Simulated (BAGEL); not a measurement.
**B3LYP/aug-cc-pVTZ (density fitting with qzvpp-jkfit) run of PH3 (phosphine)**

What is the energy change on altering one bond length of PH3 (phosphine) at B3LYP/aug-cc-pVTZ (density fitting with qzvpp-jkfit)? 

Program for the calculation: BAGEL 1.2.2.

3 further runs of the same task are left out: 1 that didn't finish, 2 set aside as unsound or not needed. Runs told in other sessions of the task aren't counted.

**The experiment to reproduce.**

NIST CCCBDB quotes, for the gas: dipole moment 0.58 D.

The results are compared with them further down.

## Step 1: The system as given

PH3: 4 atoms, total charge 0, spin state singlet. As SMILES, `P`. The coordinates come from a PBE0-D4/def2-TZVP relaxation.

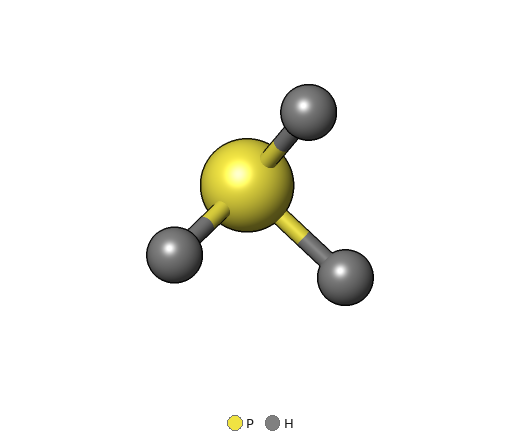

Viewed from a chosen angle; phosphorus yellow, hydrogen grey.

## Step 2: The energy at B3LYP/aug-cc-pVTZ (density fitting with qzvpp-jkfit)

The input, calc.json:

```json
{ "bagel": [

{
  "title": "molecule",
  "basis": "aug-cc-pvtz.json",
  "df_basis": "qzvpp-jkfit",
  "angstrom": true,
  "geometry": [
    { "atom": "P", "xyz": [    0.346000,   -0.326500,   -0.332800 ] },
    { "atom": "H", "xyz": [    0.630900,   -0.034000,    1.027000 ] },
    { "atom": "H", "xyz": [   -1.005500,   -0.663000,   -0.057200 ] },
    { "atom": "H", "xyz": [    0.028700,    1.023500,   -0.636900 ] }
  ]
},
{
  "title": "ks",
  "xc_func": "b3lyp"
},
{
  "title": "print",
  "file": "orbitals.molden",
  "orbitals": true
}

]}
```

The basis set aug-cc-pVTZ is read from a file made from the Basis Set Exchange's data (not shown).

Launch:

```bash
$ BAGEL_NUM_THREADS=1 BAGEL calc.json > calc.out
```

What it wrote:

```text
* using 1 threads per process

  ===============================================================
  ===============================================================

  *** Geometry ***

  { "atom" : "P", "xyz" : [      0.653845,     -0.616996,     -0.628901 ] },
  { "atom" : "H", "xyz" : [      1.192228,     -0.064251,      1.940749 ] },
  { "atom" : "H", "xyz" : [     -1.900120,     -1.252888,     -0.108092 ] },
  { "atom" : "H", "xyz" : [      0.054235,      1.934135,     -1.203567 ] },

  Number of auxiliary basis functions:      182

  Since a DF basis is specified, we compute 2- and 3-index integrals:
    o Being stored without compression. Storage requirement is 0.021 GB

  Number of basis functions:      119
  Number of electrons      :       18

    * METHOD: MOLECULE                             0.07

  *** Kohn-Sham DFT ***

    * Removing 4673 points whose weight is below 1.00e-10
    * Grid points: 54951

  === Nuclear Repulsion ===
    17.5426218416

       - DIIS with orbital gradients will be used.

  === KS iteration (b3lyp / aug-cc-pvtz.json) ===
      0       -322.44549980          0.06363691           0.22
      1       -332.04710545          0.21578748           0.22
      2       -337.23087110          0.08195397           0.22
      3       -340.99947053          0.06175939           0.21
      4       -343.13789480          0.00953738           0.22
      5       -343.17756074          0.00353799           0.21
      6       -343.18034842          0.00079033           0.22
      7       -343.18054884          0.00017970           0.21
      8       -343.18055910          0.00001970           0.21
      9       -343.18055921          0.00000060           0.22
     10       -343.18055921          0.00000026           0.21
     11       -343.18055921          0.00000010           0.22
     12       -343.18055921          0.00000001           0.21
    * SCF iteration converged.

    * Permanent dipole moment:
           (    0.136455,    -0.128806,    -0.131203) a.u.

    * METHOD: KS                                   3.11

    * METHOD: PRINT                                0.04

  ===============================================================
```

It took 3.6 s on 1 thread of Arm Neoverse V1, shared host; peak memory 0.31 GiB.

## Step 3: The distorted shape, same level

The input, input.json:

```json
{ "bagel": [

{
  "title": "molecule",
  "basis": "aug-cc-pvtz.json",
  "df_basis": "qzvpp-jkfit",
  "angstrom": true,
  "geometry": [
    { "atom": "P", "xyz": [    0.504648,   -1.001493,   -0.180752 ] },
    { "atom": "H", "xyz": [    0.789548,   -0.708993,    1.179048 ] },
    { "atom": "H", "xyz": [   -0.846852,   -1.337993,    0.094848 ] },
    { "atom": "H", "xyz": [    0.028700,    1.023500,   -0.636900 ] }
  ]
},
{ "title": "ks", "xc_func": "b3lyp" },
{ "title": "print", "file": "orbitals.molden", "orbitals": true }

]}
```

The basis set aug-cc-pVTZ is read from a file made from the Basis Set Exchange's data (not shown).

Launch:

```bash
$ BAGEL_NUM_THREADS=1 BAGEL input.json > input.out
```

What it wrote:

```text
* using 1 threads per process

  ===============================================================
  ===============================================================

  *** Geometry ***

  { "atom" : "P", "xyz" : [      0.953647,     -1.892547,     -0.341572 ] },
  { "atom" : "H", "xyz" : [      1.492029,     -1.339803,      2.228078 ] },
  { "atom" : "H", "xyz" : [     -1.600318,     -2.528440,      0.179237 ] },
  { "atom" : "H", "xyz" : [      0.054235,      1.934135,     -1.203567 ] },

  Number of auxiliary basis functions:      182

  Since a DF basis is specified, we compute 2- and 3-index integrals:
    o Being stored without compression. Storage requirement is 0.021 GB

  Number of basis functions:      119
  Number of electrons      :       18

    * METHOD: MOLECULE                             0.07

  *** Kohn-Sham DFT ***

    * Removing 4114 points whose weight is below 1.00e-10
    * Grid points: 55510

  === Nuclear Repulsion ===
    15.5691373063

       - DIIS with orbital gradients will be used.

  === KS iteration (b3lyp / aug-cc-pvtz.json) ===
      0       -322.96156940          0.05668950           0.21
      1       -331.54588066          0.21432640           0.21
      2       -336.84057161          0.07418793           0.23
      3       -340.27125661          0.06541583           0.22
      4       -343.03902070          0.01035263           0.21
      5       -343.07451139          0.00874077           0.22
      6       -343.10567098          0.00281247           0.22
      7       -343.10701749          0.00214959           0.22
      8       -343.10870714          0.00046146           0.21
      9       -343.10880631          0.00003692           0.21
     10       -343.10880710          0.00001085           0.23
     11       -343.10880715          0.00000174           0.22
     12       -343.10880716          0.00000027           0.22
     13       -343.10880716          0.00000005           0.21
     14       -343.10880716          0.00000002           0.22
     15       -343.10880716          0.00000000           0.22
    * SCF iteration converged.

    * Permanent dipole moment:
           (    0.068355,     0.229744,    -0.236426) a.u.

    * METHOD: KS                                   3.79

    * METHOD: PRINT                                0.04

  ===============================================================
```

Run time: 4.2 s. Hardware: 1 thread of Arm Neoverse V1, shared host; peak memory 0.31 GiB.

## Step 4: Results

Level: B3LYP/aug-cc-pVTZ (density fitting with qzvpp-jkfit).

```
                                                         quantity          value
                                        first shape: total energy  -343.18056 Eh
                                       first shape: dipole moment         0.58 D
                                         first shape: HOMO energy       -7.69 eV
                                         first shape: LUMO energy       -0.42 eV
                                       first shape: HOMO–LUMO gap        7.26 eV
                                    distorted shape: total energy  -343.10881 Eh
                                   distorted shape: dipole moment         0.86 D
                                     distorted shape: HOMO energy       -7.74 eV
                                     distorted shape: LUMO energy       -2.54 eV
                                   distorted shape: HOMO–LUMO gap        5.20 eV
energy change with the P1–H4 bond stretched from 1.420 to 2.130 Å       1.952 eV
```

In words: With the P1–H4 bond stretched from 1.420 to 2.130 Å the energy rises by 1.95 eV (45 kcal/mol). The first shape isn't relaxed at this level, so the change isn't measured from a minimum. The measured dipole moment is 0.58 D (NIST CCCBDB); the computed value is within 0.01 D.
